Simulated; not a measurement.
# Molecular dynamics of C₂H₈SSi (part 1 of 2)

System: C₂H₈SSi, SMILES C[SiH2]CS.
Method: RKS revPBE/def2-SVP.

The geometry comes from this level: PBE0-D4/def2-TZVP. Figures and captions count atoms from 1; the log counts them from 0 in places.

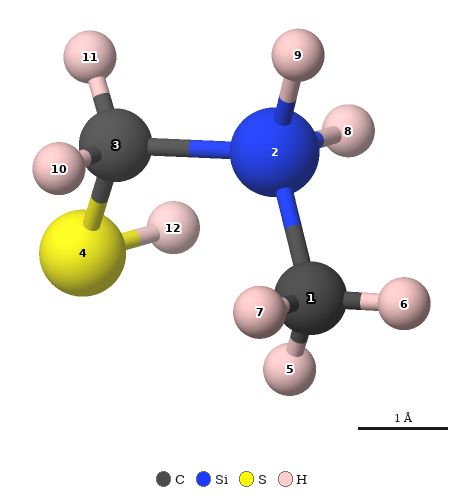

Figure 1. The input geometry (ball-and-stick view, seen at a tilt; atoms are numbered from 1 in the order of the input). Bond lengths as drawn: C–H 1.09 Å, C–S 1.81 Å, C–Si 1.87 to 1.88 Å, H–S 1.34 Å and H–Si 1.49 Å.

Input:
```yaml
crystal:
  periodic: [false, false, false]
  atoms:
    - {symbol: C, position_ang: [-1.139853, 1.257353, -0.111155]}
    - {symbol: Si, position_ang: [-0.069360, 0.065912, 0.844697]}
    - {symbol: C, position_ang: [1.315806, -0.617781, -0.229139]}
    - {symbol: S, position_ang: [0.672495, -1.569365, -1.633212]}
    - {symbol: H, position_ang: [-1.539952, 0.776220, -1.005876]}
    - {symbol: H, position_ang: [-1.976630, 1.604212, 0.499191]}
    - {symbol: H, position_ang: [-0.563181, 2.131844, -0.422467]}
    - {symbol: H, position_ang: [-0.873686, -1.093844, 1.325437]}
    - {symbol: H, position_ang: [0.526448, 0.738753, 2.035674]}
    - {symbol: H, position_ang: [1.873726, 0.210371, -0.675008]}
    - {symbol: H, position_ang: [2.028208, -1.214957, 0.343832]}
    - {symbol: H, position_ang: [-0.177119, -2.343818, -0.937976]}
basis:
  gaussian: {orbitals: def2-SVP}
hamiltonian: {xc: {name: revPBE}}
md: {timestep: 1 fs, n_steps: 20, ensemble: nvt_langevin, temperature: 500, initial_velocities: maxwell_boltzmann, friction: 0.01, seed: 146}
```

Machine: 4 threads of Arm Neoverse V2, 23 GiB of memory available, shared host.

Launch command:
```bash
dft run in.yaml --threads 4 --pin off --events-out ev --progress --plain --max-ram 10444MiB
```

What the program printed:
```
Functional definition: revPBE
  name "revPBE"
  cite "Zhang & Yang, Phys. Rev. Lett. 80, 890 (1998) doi:10.1103/PhysRevLett.80.890"
  cite "Perdew, Burke & Ernzerhof, Phys. Rev. Lett. 77, 3865 (1996) doi:10.1103/PhysRevLett.77.3865"
  parameter kappa = 1.245
  parameter beta = 0.06672455060314922
  exchange = pbe_x(kappa = kappa, mu = beta*pi^2/3)
  correlation = pbe_c(beta = beta)
1181 factors; their error is unknown
mean field evaluation 1: about -20895.6327 eV, gradient 6.4e1 eV
mean field evaluation 2: about -20881.0048 eV, gradient 9.2e1 eV
mean field evaluation 4: about -20905.8792 eV, gradient 5.3e0 eV
mean field evaluation 8: about -20905.9528 eV, gradient 2.9e-1 eV
mean field evaluation 16: about -20905.8836 eV, gradient 3.4e-4 eV
mean field -20905.88361493 eV, -768.2770523318 hartree, gradient 2.2e-5 eV, S^2 0.000000; 0 other end points of the search recorded, 0 dependent functions left out
the calculation of the forces begins
reference -20905.88365962 eV, -768.2770539740 hartree; 25, 25 occupied and 79, 79 virtual orbitals, 1181 factors
md step     0: t =     0.00 fs  T =   458.3 K  F+E_penalty+E_count = -20905.88361493 eV  E_kin = 0.710930 eV  (28 SCF iters)
these checks for a lower state are left out or cut short: starts, cluster_reference, orbital_swaps, neighbouring_geometries, increment
1181 factors; their error is unknown
mean field -20905.83222167 eV, -768.2751636642 hartree, gradient 2.1e-5 eV, S^2 0.000000; 0 other end points of the search recorded, 0 dependent functions left out
[... from here on the field's lines of each further geometry are left out, up to the last ...]
md step     1: t =     1.00 fs  T =   449.9 K  F+E_penalty+E_count = -20905.83222167 eV  E_kin = 0.697774 eV  (28 SCF iters)
md step     2: t =     2.00 fs  T =   345.9 K  F+E_penalty+E_count = -20905.68715879 eV  E_kin = 0.536591 eV  (29 SCF iters)
md step     3: t =     3.00 fs  T =   261.8 K  F+E_penalty+E_count = -20905.55518554 eV  E_kin = 0.406106 eV  (29 SCF iters)
md step     4: t =     4.00 fs  T =   223.5 K  F+E_penalty+E_count = -20905.49874292 eV  E_kin = 0.346665 eV  (29 SCF iters)
md step     5: t =     5.00 fs  T =   236.7 K  F+E_penalty+E_count = -20905.52055837 eV  E_kin = 0.367126 eV  (30 SCF iters)
md step     6: t =     6.00 fs  T =   295.1 K  F+E_penalty+E_count = -20905.58491055 eV  E_kin = 0.457708 eV  (29 SCF iters)
md step     7: t =     7.00 fs  T =   327.9 K  F+E_penalty+E_count = -20905.59610760 eV  E_kin = 0.508671 eV  (29 SCF iters)
md step     8: t =     8.00 fs  T =   266.8 K  F+E_penalty+E_count = -20905.49364795 eV  E_kin = 0.413862 eV  (28 SCF iters)
md step     9: t =     9.00 fs  T =   186.1 K  F+E_penalty+E_count = -20905.38570137 eV  E_kin = 0.288614 eV  (29 SCF iters)
md step    10: t =    10.00 fs  T =   234.9 K  F+E_penalty+E_count = -20905.41393183 eV  E_kin = 0.364281 eV  (29 SCF iters)
md step    11: t =    11.00 fs  T =   311.5 K  F+E_penalty+E_count = -20905.51465198 eV  E_kin = 0.483151 eV  (29 SCF iters)
md step    12: t =    12.00 fs  T =   325.9 K  F+E_penalty+E_count = -20905.57056375 eV  E_kin = 0.505446 eV  (29 SCF iters)
md step    13: t =    13.00 fs  T =   308.8 K  F+E_penalty+E_count = -20905.55870375 eV  E_kin = 0.479032 eV  (29 SCF iters)
md step    14: t =    14.00 fs  T =   277.4 K  F+E_penalty+E_count = -20905.50856719 eV  E_kin = 0.430303 eV  (29 SCF iters)
md step    15: t =    15.00 fs  T =   239.2 K  F+E_penalty+E_count = -20905.47317166 eV  E_kin = 0.371086 eV  (29 SCF iters)
md step    16: t =    16.00 fs  T =   273.6 K  F+E_penalty+E_count = -20905.50572181 eV  E_kin = 0.424450 eV  (29 SCF iters)
md step    17: t =    17.00 fs  T =   321.2 K  F+E_penalty+E_count = -20905.59289497 eV  E_kin = 0.498225 eV  (29 SCF iters)
md step    18: t =    18.00 fs  T =   395.9 K  F+E_penalty+E_count = -20905.66345927 eV  E_kin = 0.614134 eV  (29 SCF iters)
md step    19: t =    19.00 fs  T =   377.9 K  F+E_penalty+E_count = -20905.64008088 eV  E_kin = 0.586131 eV  (30 SCF iters)
the calculation of the forces begins
reference -20905.56314687 eV, -768.2652753479 hartree; 25, 25 occupied and 79, 79 virtual orbitals, 1181 factors
1181 factors; their error is unknown
mean field evaluation 192: about -20905.5630 eV, gradient 1.7e-1 eV
mean field -20905.56310227 eV, -768.2652737090 hartree, gradient 2.3e-5 eV, S^2 0.000000; 1 other end points of the search recorded, 0 dependent functions left out
the calculation of the forces begins
reference -20905.56314687 eV, -768.2652753479 hartree; 25, 25 occupied and 79, 79 virtual orbitals, 1181 factors
md step    20: t =    20.00 fs  T =   327.4 K  F+E_penalty+E_count = -20905.56310227 eV  E_kin = 0.507784 eV  (28 SCF iters)
```

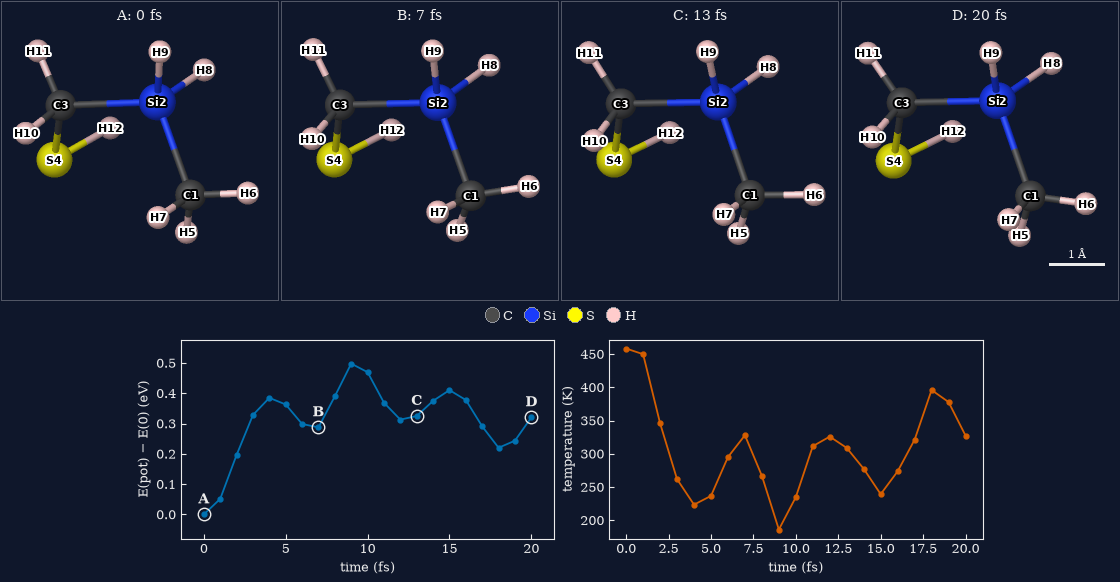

Figure 2. Frames of the molecular dynamics (ball-and-stick, seen at a tilt) above the curves, on which the letters mark them. The trajectory kept here has 21 frames over 20 fs. The temperature starts at 458 K, ranges from 186 to 458 K and averages 309 K over the second half. The potential energy ends 0.321 eV above its first value. After an unweighted best fit of the last frame on the first, the root-mean-square displacement is 0.15 Å, and H6 has moved furthest (0.27 Å).

```
Total energy: -20905.56314687 eV, -768.2652753479 hartree
Atom 0 at    -1.149277     1.258937    -0.220327 Å, force     2.331941    -0.143875    -1.081485 eV/Å
Atom 1 at    -0.123027     0.104816     0.865958 Å, force    -0.475804    -0.493831     0.782627 eV/Å
Atom 2 at     1.287336    -0.679915    -0.109900 Å, force     0.190902     0.216964    -0.929568 eV/Å
Atom 3 at     0.720394    -1.610081    -1.581690 Å, force    -0.854338    -0.853411     0.111465 eV/Å
Atom 4 at    -1.396554     0.817676    -1.185821 Å, force     0.343850    -0.503712    -0.722259 eV/Å
Atom 5 at    -2.088752     1.511858     0.103551 Å, force    -3.099526     0.572182     1.835232 eV/Å
Atom 6 at    -0.707735     2.250833    -0.427301 Å, force     0.543823    -0.019006    -0.034286 eV/Å
Atom 7 at    -1.026288    -0.997879     1.492943 Å, force     0.405374     0.493084    -0.318987 eV/Å
Atom 8 at     0.572025     0.838174     1.978650 Å, force    -0.139743     0.154827     0.182620 eV/Å
Atom 9 at     1.746792     0.195072    -0.608676 Å, force     0.278359     0.256971     0.046439 eV/Å
Atom 10 at     2.129415    -1.211758     0.365322 Å, force    -0.146661    -0.079734     0.524988 eV/Å
Atom 11 at    -0.254166    -2.394169    -0.944839 Å, force     0.621823     0.399542    -0.396786 eV/Å
Dipole moment:    -0.057624     0.144594     0.093832 e Å
```

Trajectory as extended XYZ (Å, eV, eV/Å), 21 frames, from step=0 to step=20:
```
12
Properties=species:S:1:pos:R:3:forces:R:3 step=0 time_fs=0.0 energy=-20905.88361 temperature=458.3
C    -1.1399    1.2574   -0.1112    0.0086  -0.0341   0.0633
Si   -0.0694    0.0659    0.8447   -0.0139   0.0425   0.2427
C     1.3158   -0.6178   -0.2291   -0.1412  -0.0575   0.0642
S     0.6725   -1.5694   -1.6332    0.1305  -0.0616  -0.8807
H    -1.5400    0.7762   -1.0059   -0.2057  -0.2386  -0.4671
H    -1.9766    1.6042    0.4992   -0.4460   0.1947   0.3086
H    -0.5632    2.1318   -0.4225    0.2876   0.4614  -0.1666
H    -0.8737   -1.0938    1.3254   -0.1862  -0.2617   0.1340
H     0.5264    0.7388    2.0357    0.1255   0.1559   0.2947
H     1.8737    0.2104   -0.6750    0.3186   0.4262  -0.2142
H     2.0282   -1.2150    0.3438    0.4376  -0.2996   0.3519
H    -0.1771   -2.3438   -0.9380   -0.3155  -0.3277   0.2692
12
Properties=species:S:1:pos:R:3:forces:R:3 step=1 time_fs=1.0 energy=-20905.83222 temperature=449.9
C    -1.1381    1.2585   -0.1205   -1.0098   0.2209   1.0608
Si   -0.0736    0.0696    0.8427   -0.0752  -0.4233   0.4440
C     1.3161   -0.6254   -0.2328   -0.0764  -0.1373   0.5681
S     0.6741   -1.5700   -1.6282    0.6387   0.2913  -1.4356
H    -1.4957    0.7578   -1.0241   -0.3468  -0.1115  -0.3966
H    -2.0118    1.5940    0.5426    0.7463  -0.2417  -0.8115
H    -0.5441    2.1282   -0.4081    0.1934   0.5485  -0.1588
H    -0.8907   -1.1056    1.3536    0.0594   0.1147  -0.0474
H     0.5412    0.7425    2.0258    0.0956   0.1583   0.2779
H     1.8499    0.2195   -0.6705    0.4031   0.4614  -0.2807
H     2.0444   -1.2038    0.3629    0.1773  -0.1185   0.0748
H    -0.1648   -2.3367   -0.9638   -0.8058  -0.7628   0.7050
12
Properties=species:S:1:pos:R:3:forces:R:3 step=2 time_fs=2.0 energy=-20905.68716 temperature=345.9
C    -1.1361    1.2596   -0.1292   -1.5586   0.4322   1.5470
Si   -0.0782    0.0738    0.8407   -0.0687  -0.8239   0.6589
C     1.3158   -0.6340   -0.2355    0.1488  -0.0502   0.9945
S     0.6757   -1.5709   -1.6238    1.0015   0.5101  -1.8340
H    -1.4607    0.7399   -1.0423   -0.3927   0.0842  -0.2115
H    -2.0433    1.5825    0.5789    1.5075  -0.4582  -1.5768
H    -0.5244    2.1330   -0.3940   -0.0327   0.3998  -0.1105
H    -0.9076   -1.1152    1.3810    0.2606   0.4251  -0.2101
H     0.5587    0.7451    2.0172    0.0463   0.1505   0.2354
H     1.8301    0.2302   -0.6682    0.3741   0.3409  -0.2594
H     2.0644   -1.1922    0.3824   -0.1338   0.0578  -0.2304
H    -0.1594   -2.3332   -0.9827   -1.1523  -1.0683   0.9968
12
Properties=species:S:1:pos:R:3:forces:R:3 step=3 time_fs=3.0 energy=-20905.55519 temperature=261.8
C    -1.1347    1.2618   -0.1366   -1.6774   0.5084   1.5862
Si   -0.0823    0.0776    0.8390   -0.0182  -1.0997   0.8096
C     1.3157   -0.6435   -0.2373    0.4531   0.3136   1.2494
S     0.6772   -1.5719   -1.6202    1.0437   0.4397  -1.9557
H    -1.4332    0.7223   -1.0605   -0.3755   0.3339   0.0731
H    -2.0608    1.5675    0.6028    1.8390  -0.4960  -1.9849
H    -0.5064    2.1428   -0.3823   -0.3078   0.1377  -0.0565
H    -0.9235   -1.1183    1.4047    0.3979   0.6290  -0.3308
H     0.5756    0.7476    2.0083    0.0021   0.1449   0.2031
H     1.8162    0.2441   -0.6683    0.2198   0.0282  -0.1407
H     2.0857   -1.1779    0.3989   -0.3942   0.1493  -0.4784
H    -0.1625   -2.3366   -0.9903   -1.1826  -1.0891   1.0257
12
Properties=species:S:1:pos:R:3:forces:R:3 step=4 time_fs=4.0 energy=-20905.49874 temperature=223.5
C    -1.1350    1.2647   -0.1419   -1.4924   0.3931   1.3048
Si   -0.0859    0.0810    0.8378    0.1060  -1.2341   0.9215
C     1.3160   -0.6534   -0.2385    0.7140   0.7812   1.4147
S     0.6790   -1.5730   -1.6171    0.7604   0.0814  -1.8251
H    -1.4115    0.7070   -1.0791   -0.3241   0.5960   0.4162
H    -2.0601    1.5444    0.6105    1.8140  -0.3888  -2.0958
H    -0.4908    2.1516   -0.3726   -0.5531  -0.0968  -0.0150
H    -0.9357   -1.1144    1.4223    0.4672   0.7249  -0.3982
H     0.5900    0.7526    2.0040   -0.0614   0.1098   0.1265
H     1.8038    0.2568   -0.6716    0.0574  -0.2975  -0.0077
H     2.1074   -1.1604    0.4105   -0.5885   0.1609  -0.6537
H    -0.1735   -2.3478   -0.9887   -0.8995  -0.8301   0.8119
12
Properties=species:S:1:pos:R:3:forces:R:3 step=5 time_fs=5.0 energy=-20905.52056 temperature=236.7
C    -1.1368    1.2673   -0.1458   -1.0359   0.2388   0.9126
Si   -0.0892    0.0844    0.8370    0.2934  -1.2441   1.0168
C     1.3158   -0.6630   -0.2381    0.8157   1.2474   1.4782
S     0.6816   -1.5736   -1.6137    0.2927  -0.4401  -1.5697
H    -1.3961    0.6998   -1.0927   -0.2941   0.7456   0.6161
H    -2.0425    1.5200    0.5999    1.4614  -0.2008  -1.9126
H    -0.4808    2.1584   -0.3631   -0.7158  -0.2577  -0.0006
H    -0.9426   -1.1031    1.4348    0.4726   0.7261  -0.4136
H     0.6049    0.7609    2.0025   -0.1489   0.0493   0.0099
H     1.7890    0.2644   -0.6774   -0.0439  -0.5153   0.0972
H     2.1241   -1.1388    0.4169   -0.6505   0.0722  -0.7092
H    -0.1918   -2.3640   -0.9830   -0.4468  -0.4214   0.4750
12
Properties=species:S:1:pos:R:3:forces:R:3 step=6 time_fs=6.0 energy=-20905.58491 temperature=295.1
C    -1.1392    1.2695   -0.1485   -0.1932   0.0889   0.3934
Si   -0.0919    0.0877    0.8360    0.5060  -1.1763   1.0618
C     1.3145   -0.6725   -0.2355    0.7351   1.6898   1.4050
S     0.6845   -1.5733   -1.6102   -0.2456  -1.0155  -1.2814
H    -1.3825    0.7030   -1.0976   -0.3170   0.7208   0.5663
H    -2.0106    1.4980    0.5700    0.6610   0.0646  -1.3291
H    -0.4794    2.1639   -0.3537   -0.7629  -0.3249  -0.0117
H    -0.9431   -1.0847    1.4427    0.4081   0.6364  -0.3789
H     0.6203    0.7673    1.9991   -0.2223   0.0094  -0.0760
H     1.7703    0.2673   -0.6832   -0.0807  -0.6282   0.1723
H     2.1332   -1.1160    0.4176   -0.5524  -0.0991  -0.6267
H    -0.2144   -2.3840   -0.9758    0.0639   0.0339   0.1051
```

Time and hardware: the run behind this (12 atoms in its input) took 21 s of wall time on 4 threads of Arm Neoverse V2. The machine was shared, and the program was a development build.
